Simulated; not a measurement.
C₃H₈Zn: molecular dynamics

The run: molecular dynamics of C₃H₈Zn. Method and program: RKS r2SCAN-d4/6-31G*.

The geometry comes from this level: r2SCAN-D4/def2-SVP. Figures and captions count atoms from 1; the log counts them from 0 in places.

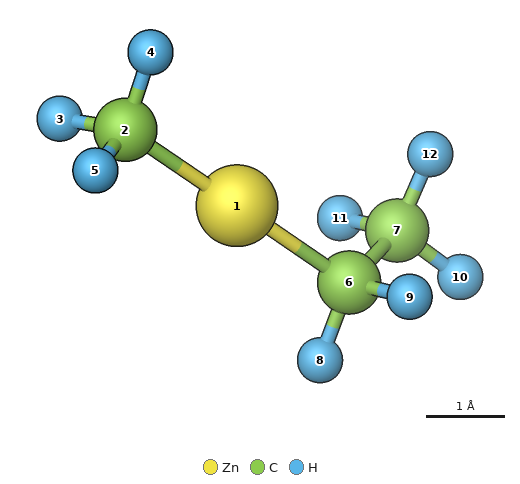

**Figure 1.** The structure as given in the input (ball-and-stick view, seen at a tilt; atoms are numbered from 1 in the order of the input). Sticks mark near contacts. Bond lengths as drawn: C–C 1.53 Å, C–H 1.10 to 1.11 Å and C–Zn 1.94 to 1.95 Å.

Key numbers

| quantity | value |
| --- | --- |
| outcome | finished |
| mean temperature over the second half | 177 K |
| trajectory | 15 steps, 15 fs |
| ensemble | nve |
| temperature in the input | 300 K |
| time step | 1 fs |
| potential energy (last step) | −51649.4764 eV |
| mean-field energy (last step) | −51649.4310 eV |
| dispersion energy (last step) | −0.0454 eV |
| SCF solution under orbital rotations (last step) | stable |
| largest force (length of the vector) (last step) | 1.691 eV/Å |
| dipole moment (last step) | 0.45 D |
| hardware | 4 threads of Arm Neoverse V1, 23 GiB of memory available, shared host |
| wall time | 34 s (CPU time 2.2 min) |
| peak memory | 0.2 GiB |

So short a trajectory is not equilibrated.

The input
```yaml
crystal:
  periodic: [false, false, false]
  atoms:
    - {symbol: Zn, position_ang: [-0.268049, -0.378477, 0.702568]}
    - {symbol: C, position_ang: [-0.275145, -0.403605, 2.639434]}
    - {symbol: H, position_ang: [-0.718293, 0.516233, 3.058110]}
    - {symbol: H, position_ang: [0.745334, -0.490152, 3.050412]}
    - {symbol: H, position_ang: [-0.857946, -1.254208, 3.033207]}
    - {symbol: C, position_ang: [-0.265944, -0.360082, -1.244463]}
    - {symbol: C, position_ang: [0.545894, 0.774222, -1.881202]}
    - {symbol: H, position_ang: [-1.315301, -0.313084, -1.593644]}
    - {symbol: H, position_ang: [0.110187, -1.337903, -1.601774]}
    - {symbol: H, position_ang: [0.516335, 0.741790, -2.985508]}
    - {symbol: H, position_ang: [0.172899, 1.769182, -1.584506]}
    - {symbol: H, position_ang: [1.610027, 0.736063, -1.592634]}
basis:
  gaussian: {orbitals: "6-31G*"}
hamiltonian: {xc: {name: r2SCAN}, dispersion: d4}
md: {timestep: 1 fs, n_steps: 15, ensemble: nve, temperature: 300, initial_velocities: maxwell_boltzmann, seed: 13}
scf: {omitted_lower_state_checks: [starts]}
```

Run as:
```bash
dft run in.yaml --threads 4 --pin off --events-out ev --progress --plain --max-ram 3916MiB
```

Output
```
Functional definition: r2SCAN
  name "r2SCAN"
  cite "Furness, Kaplan, Ning, Perdew & Sun, J. Phys. Chem. Lett. 11, 8208 (2020) doi:10.1021/acs.jpclett.0c02405"
  cite "Furness, Kaplan, Ning, Perdew & Sun, J. Phys. Chem. Lett. 11, 9248 (2020) doi:10.1021/acs.jpclett.0c03077"
  parent r2scan
  parameter k0 = 0.174
  parameter k1 = 0.065
  parameter a1 = 4.9479
  exchange = r2scan_x(k0 = k0, k1 = k1, a1 = a1)
  correlation = r2scan_c
these checks for a lower state are left out or cut short: starts
1243 factors; their error is unknown
mean field evaluation 1: about -51635.3589 eV, gradient 8.4e1 eV
mean field evaluation 2: about -51617.2880 eV, gradient 1.3e2 eV
mean field evaluation 4: about -51649.5181 eV, gradient 7.8e0 eV
mean field evaluation 8: about -51649.6244 eV, gradient 1.7e-1 eV
mean field evaluation 16: about -51649.5634 eV, gradient 1.5e-4 eV
mean field -51649.56344542 eV, -1898.0864472876 hartree, gradient 2.5e-5 eV, S^2 0.000000; 0 other end points of the search recorded, 0 dependent functions left out
the calculation of the forces begins
reference -51649.56345813 eV, -1898.0864477548 hartree; 28, 28 occupied and 69, 69 virtual orbitals, 1243 factors
md step     0: t =     0.00 fs  T =   300.0 K  F+E_penalty+E_count = -51649.60884685 eV  E_kin = 0.387780 eV  conserved = -51649.22106685 eV  (27 SCF iters)
these checks for a lower state are left out or cut short: starts, cluster_reference, orbital_swaps, neighbouring_geometries, increment
1243 factors; their error is unknown
mean field -51649.50946227 eV, -1898.0844634433 hartree, gradient 2.2e-5 eV, S^2 0.000000; 0 other end points of the search recorded, 0 dependent functions left out
[... from here on the field's lines of each further geometry are left out, up to the last ...]
md step     1: t =     1.00 fs  T =   260.4 K  F+E_penalty+E_count = -51649.55487505 eV  E_kin = 0.336656 eV  conserved = -51649.21821950 eV  (30 SCF iters, 3 dispersion substeps)
md step     2: t =     2.00 fs  T =   184.5 K  F+E_penalty+E_count = -51649.44825603 eV  E_kin = 0.238494 eV  conserved = -51649.20976179 eV  (30 SCF iters, 3 dispersion substeps)
md step     3: t =     3.00 fs  T =   155.4 K  F+E_penalty+E_count = -51649.40967234 eV  E_kin = 0.200916 eV  conserved = -51649.20875623 eV  (30 SCF iters, 3 dispersion substeps)
md step     4: t =     4.00 fs  T =   184.1 K  F+E_penalty+E_count = -51649.45408526 eV  E_kin = 0.238009 eV  conserved = -51649.21607621 eV  (30 SCF iters, 3 dispersion substeps)
md step     5: t =     5.00 fs  T =   200.6 K  F+E_penalty+E_count = -51649.47842860 eV  E_kin = 0.259338 eV  conserved = -51649.21909028 eV  (30 SCF iters, 3 dispersion substeps)
md step     6: t =     6.00 fs  T =   166.9 K  F+E_penalty+E_count = -51649.43136278 eV  E_kin = 0.215708 eV  conserved = -51649.21565440 eV  (30 SCF iters, 3 dispersion substeps)
md step     7: t =     7.00 fs  T =   115.5 K  F+E_penalty+E_count = -51649.35975032 eV  E_kin = 0.149321 eV  conserved = -51649.21042913 eV  (30 SCF iters, 3 dispersion substeps)
md step     8: t =     8.00 fs  T =   102.7 K  F+E_penalty+E_count = -51649.34126170 eV  E_kin = 0.132690 eV  conserved = -51649.20857152 eV  (30 SCF iters, 3 dispersion substeps)
md step     9: t =     9.00 fs  T =   147.9 K  F+E_penalty+E_count = -51649.40333067 eV  E_kin = 0.191198 eV  conserved = -51649.21213264 eV  (31 SCF iters, 3 dispersion substeps)
md step    10: t =    10.00 fs  T =   212.9 K  F+E_penalty+E_count = -51649.49282297 eV  E_kin = 0.275136 eV  conserved = -51649.21768696 eV  (30 SCF iters, 3 dispersion substeps)
md step    11: t =    11.00 fs  T =   237.5 K  F+E_penalty+E_count = -51649.52697730 eV  E_kin = 0.306939 eV  conserved = -51649.22003857 eV  (30 SCF iters, 3 dispersion substeps)
md step    12: t =    12.00 fs  T =   200.9 K  F+E_penalty+E_count = -51649.47526743 eV  E_kin = 0.259624 eV  conserved = -51649.21564332 eV  (30 SCF iters, 3 dispersion substeps)
md step    13: t =    13.00 fs  T =   153.4 K  F+E_penalty+E_count = -51649.40728661 eV  E_kin = 0.198345 eV  conserved = -51649.20894188 eV  (30 SCF iters, 3 dispersion substeps)
md step    14: t =    14.00 fs  T =   159.4 K  F+E_penalty+E_count = -51649.41704625 eV  E_kin = 0.206012 eV  conserved = -51649.21103435 eV  (30 SCF iters, 3 dispersion substeps)
the calculation of the forces begins
reference -51649.43102918 eV, -1898.0815810806 hartree; 28, 28 occupied and 69, 69 virtual orbitals, 1243 factors
these checks for a lower state are left out or cut short: starts
1243 factors; their error is unknown
mean field -51649.43101647 eV, -1898.0815806136 hartree, gradient 3.4e-5 eV, S^2 0.000000; 0 other end points of the search recorded, 0 dependent functions left out
the calculation of the forces begins
reference -51649.43102918 eV, -1898.0815810806 hartree; 28, 28 occupied and 69, 69 virtual orbitals, 1243 factors
md step    15: t =    15.00 fs  T =   200.0 K  F+E_penalty+E_count = -51649.47636824 eV  E_kin = 0.258481 eV  conserved = -51649.21788694 eV  (12 SCF iters, 3 dispersion substeps)
```

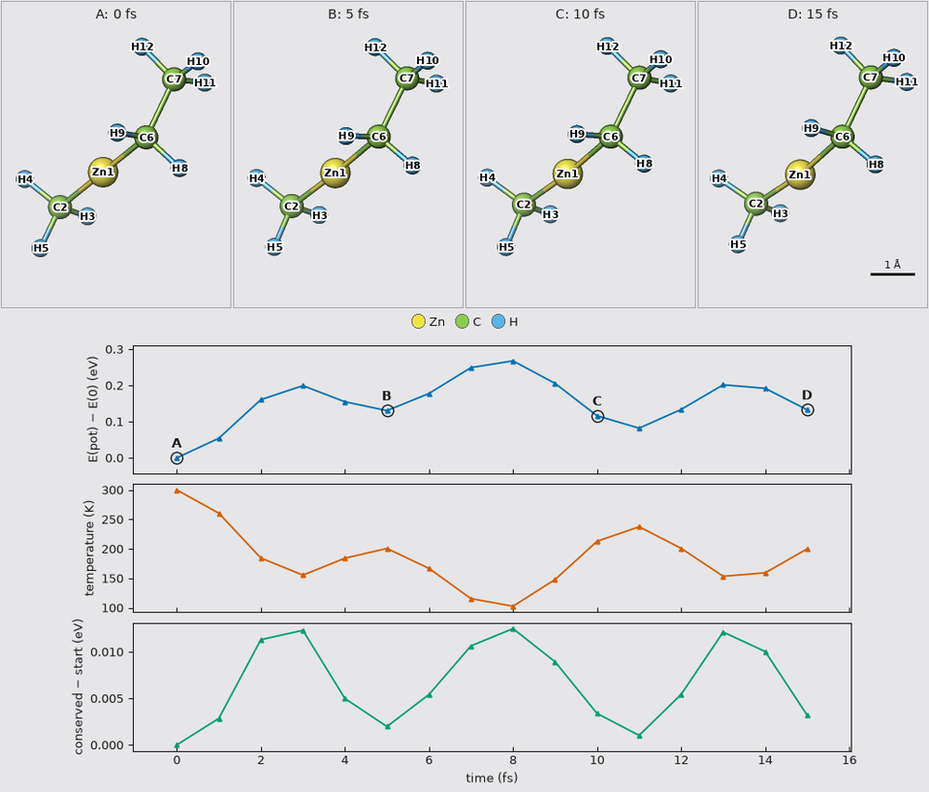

**Figure 2.** Frames of the molecular dynamics (ball-and-stick, seen at a tilt) above the curves, on which the letters mark them. The trajectory kept here has 16 frames over 15 fs. The temperature starts at 300 K, ranges from 103 to 300 K and averages 177 K over the second half. The potential energy ends 0.132 eV above its first value. The conserved quantity stays within 0.012 eV. After an unweighted best fit of the last frame on the first, the root-mean-square displacement is 0.09 Å.

```
Total energy: -51649.47638095 eV, -1898.0832477272 hartree
Atom 0 at    -0.306276    -0.386318     0.720275 Å, force     0.304723     0.380644    -1.118159 eV/Å
Atom 1 at    -0.189285    -0.393948     2.592789 Å, force     0.007982     0.432569     0.258799 eV/Å
Atom 2 at    -0.602774     0.493761     3.087973 Å, force     0.041796     0.188562    -0.129652 eV/Å
Atom 3 at     0.798396    -0.550358     3.026602 Å, force     0.407218     0.087516    -0.142216 eV/Å
Atom 4 at    -0.769196    -1.201411     2.992060 Å, force    -0.650319    -0.865108     0.360110 eV/Å
Atom 5 at    -0.229106    -0.349767    -1.234158 Å, force     0.058881     0.221355    -0.301860 eV/Å
Atom 6 at     0.587057     0.788766    -1.917051 Å, force    -1.307406     1.056005     0.189211 eV/Å
Atom 7 at    -1.228094    -0.392680    -1.728423 Å, force     0.348632     0.003510     0.363932 eV/Å
Atom 8 at     0.268644    -1.278060    -1.543031 Å, force    -0.064917    -0.338899     0.025277 eV/Å
Atom 9 at     0.599970     0.760877    -3.019033 Å, force     0.030907    -0.561890     0.053407 eV/Å
Atom 10 at     0.105413     1.790144    -1.737225 Å, force     0.476494    -0.619559     0.230574 eV/Å
Atom 11 at     1.617828     0.842967    -1.583579 Å, force     0.346009     0.015296     0.210577 eV/Å
Dipole moment:    -0.049836    -0.058402     0.053800 e Å
Checks for a lower state left out: starts
```

Trajectory as extended XYZ (Å, eV, eV/Å), 8 of the 16 frames kept, from step=0 to step=15
```
12
Properties=species:S:1:pos:R:3:forces:R:3 step=0 time_fs=0.0 energy=-51649.60885 temperature=300.0
Zn   -0.2680   -0.3785    0.7026    0.0143   0.0208  -0.0627
C    -0.2751   -0.4036    2.6394    0.0056   0.0109  -0.4175
H    -0.7183    0.5162    3.0581    0.0747  -0.1547  -0.0291
H     0.7453   -0.4902    3.0504   -0.1715   0.0145  -0.0275
H    -0.8579   -1.2542    3.0332    0.0980   0.1426  -0.0339
C    -0.2659   -0.3601   -1.2445   -0.1428  -0.2031   0.5558
C     0.5459    0.7742   -1.8812    0.1069   0.1491  -0.0792
H    -1.3153   -0.3131   -1.5936    0.1780   0.0183   0.0031
H     0.1102   -1.3379   -1.6018   -0.0393   0.1745   0.0043
H     0.5163    0.7418   -2.9855   -0.0051  -0.0083   0.1504
H     0.1729    1.7692   -1.5845    0.0374  -0.1518  -0.0324
H     1.6100    0.7361   -1.5926   -0.1562  -0.0128  -0.0313
12
Properties=species:S:1:pos:R:3:forces:R:3 step=2 time_fs=2.0 energy=-51649.44826 temperature=184.5
Zn   -0.2733   -0.3802    0.7060    0.0181   0.2086  -0.2570
C    -0.2645   -0.4053    2.6416    1.1941   2.2406  -1.4157
H    -0.7103    0.5247    3.0539    0.2060  -0.3611  -0.0847
H     0.7574   -0.4970    3.0354   -0.0891   0.0201   0.0639
H    -0.8239   -1.2076    2.9739   -1.3508  -1.9719   1.0197
C    -0.2569   -0.3598   -1.2523   -1.0656   0.4357   0.8258
C     0.5524    0.7818   -1.8917   -0.8702   0.4669   0.3524
H    -1.3163   -0.3186   -1.6357    0.7028  -0.0149   0.2972
H     0.0962   -1.3469   -1.5391    0.3444  -0.2989  -0.4325
H     0.5364    0.7073   -2.9897   -0.0735   0.2881   0.0462
H     0.1621    1.7936   -1.5548    0.3011  -0.9679  -0.5943
H     1.5875    0.7520   -1.5907    0.6827  -0.0452   0.1789
12
Properties=species:S:1:pos:R:3:forces:R:3 step=4 time_fs=4.0 energy=-51649.45408 temperature=184.1
Zn   -0.2785   -0.3818    0.7093    0.0299   0.3468  -0.4457
C    -0.2504   -0.4007    2.6394    0.4518   1.1148  -1.2847
H    -0.6950    0.5205    3.0469    0.0883  -0.1487   0.0636
H     0.7664   -0.5031    3.0230    0.0889  -0.0327   0.1906
H    -0.8354   -1.2276    2.9497   -0.6998  -1.0609   0.7240
C    -0.2511   -0.3583   -1.2575   -0.9544   0.3909   0.9915
C     0.5564    0.7907   -1.9011   -0.6201  -0.1358   0.6804
H    -1.2923   -0.3246   -1.6670    0.4635  -0.0302   0.3125
H     0.0947   -1.3656   -1.4922    0.4388  -0.1387  -0.5638
H     0.5537    0.6834   -2.9922   -0.1002   0.4542  -0.0784
H     0.1618    1.7836   -1.5468    0.1771  -0.7143  -0.7174
H     1.5888    0.7662   -1.5827    0.6362  -0.0454   0.1274
12
Properties=species:S:1:pos:R:3:forces:R:3 step=6 time_fs=6.0 energy=-51649.43136 temperature=166.9
Zn   -0.2837   -0.3833    0.7123    0.0473   0.4169  -0.6184
C    -0.2350   -0.3926    2.6332   -0.8386  -1.3155  -0.7039
H    -0.6767    0.5110    3.0427   -0.1356   0.2272   0.2865
H     0.7783   -0.5106    3.0177    0.0976  -0.0832   0.2283
H    -0.8720   -1.2858    2.9524    0.7909   1.0252  -0.0088
C    -0.2481   -0.3556   -1.2594    0.0015  -0.1751   1.1501
C     0.5586    0.7990   -1.9084    0.6622  -1.4645   0.7075
H    -1.2521   -0.3318   -1.6871   -0.3576  -0.0436   0.0540
H     0.1094   -1.3883   -1.4663    0.2834   0.4955  -0.4893
H     0.5672    0.6766   -2.9974   -0.0863   0.4673  -0.0808
H     0.1675    1.7486   -1.5651   -0.2930   0.4698  -0.3620
H     1.6124    0.7788   -1.5704   -0.1718  -0.0199  -0.1631
12
Properties=species:S:1:pos:R:3:forces:R:3 step=9 time_fs=9.0 energy=-51649.40333 temperature=147.9
Zn   -0.2914   -0.3849    0.7162    0.1045   0.4773  -0.8463
C    -0.2169   -0.3887    2.6202   -0.9184  -1.6282   0.0133
H    -0.6581    0.5117    3.0560   -0.0233   0.0371   0.1565
H     0.7995   -0.5271    3.0240   -0.2452  -0.0054   0.0155
H    -0.8684   -1.2972    2.9546    1.0635   1.4222  -0.1988
C    -0.2431   -0.3529   -1.2556    0.5670  -0.3726   0.9331
C     0.5665    0.8020   -1.9153    1.0567  -1.7627   0.5986
H    -1.2227   -0.3461   -1.7154   -0.6709  -0.0818  -0.0268
H     0.1499   -1.3843   -1.4616    0.1102   0.7155  -0.3717
H     0.5818    0.6980   -3.0096   -0.0494   0.2234   0.0440
H     0.1516    1.7390   -1.6139   -0.4051   0.9446  -0.0365
H     1.6308    0.7967   -1.5651   -0.5897   0.0306  -0.2808
12
Properties=species:S:1:pos:R:3:forces:R:3 step=11 time_fs=11.0 energy=-51649.52698 temperature=237.5
Zn   -0.2965   -0.3857    0.7181    0.1690   0.5050  -0.9682
C    -0.2084   -0.3925    2.6111   -0.0658   0.1222   0.1143
H    -0.6480    0.5159    3.0735    0.2200  -0.3084  -0.1494
H     0.8044   -0.5389    3.0304   -0.2559   0.0954  -0.1379
H    -0.8166   -1.2389    2.9477   -0.0639  -0.1132   0.2974
C    -0.2377   -0.3525   -1.2491   -0.1514   0.0950   0.3476
C     0.5759    0.7970   -1.9175   -0.4183  -0.1266   0.5967
H    -1.2340   -0.3592   -1.7352    0.1194  -0.0772   0.3534
H     0.1832   -1.3484   -1.4768    0.1624   0.1565  -0.3443
H     0.5889    0.7243   -3.0164   -0.0347  -0.0470   0.0945
H     0.1219    1.7764   -1.6494    0.2701  -0.3592  -0.1971
H     1.6171    0.8098   -1.5744    0.0490   0.0574  -0.0070
12
Properties=species:S:1:pos:R:3:forces:R:3 step=13 time_fs=13.0 energy=-51649.40729 temperature=153.4
Zn   -0.3014   -0.3861    0.7195    0.2385   0.4755  -1.0550
C    -0.2001   -0.3959    2.6023    0.9385   1.9058  -0.2760
H    -0.6300    0.5093    3.0857    0.2580  -0.2624  -0.2803
H     0.8003   -0.5471    3.0319    0.0517   0.1385  -0.1796
H    -0.7685   -1.1866    2.9530   -1.4421  -1.9847   0.9803
C    -0.2326   -0.3518   -1.2415   -0.5286   0.4735  -0.1014
C     0.5839    0.7914   -1.9178   -1.6501   0.9795   0.3288
H    -1.2417   -0.3752   -1.7420    0.6023  -0.0379   0.5582
H     0.2227   -1.3065   -1.5052    0.1882  -0.3941  -0.2626
H     0.5947    0.7488   -3.0196   -0.0142  -0.3271   0.1043
H     0.1018    1.8018   -1.6918    0.6588  -1.0377  -0.0962
H     1.6055    0.8251   -1.5838    0.6990   0.0712   0.2796
12
Properties=species:S:1:pos:R:3:forces:R:3 step=15 time_fs=15.0 energy=-51649.47637 temperature=200.0
Zn   -0.3063   -0.3863    0.7203    0.3047   0.3806  -1.1182
C    -0.1893   -0.3939    2.5928    0.0080   0.4326   0.2588
H    -0.6028    0.4938    3.0880    0.0418   0.1886  -0.1297
H     0.7984   -0.5504    3.0266    0.4072   0.0875  -0.1422
H    -0.7692   -1.2014    2.9921   -0.6503  -0.8651   0.3601
C    -0.2291   -0.3498   -1.2342    0.0589   0.2214  -0.3019
C     0.5871    0.7888   -1.9171   -1.3074   1.0560   0.1892
H    -1.2281   -0.3927   -1.7284    0.3486   0.0035   0.3639
H     0.2686   -1.2781   -1.5430   -0.0649  -0.3389   0.0253
H     0.6000    0.7609   -3.0190    0.0309  -0.5619   0.0534
H     0.1054    1.7901   -1.7372    0.4765  -0.6196   0.2306
H     1.6178    0.8430   -1.5836    0.3460   0.0153   0.2106
```
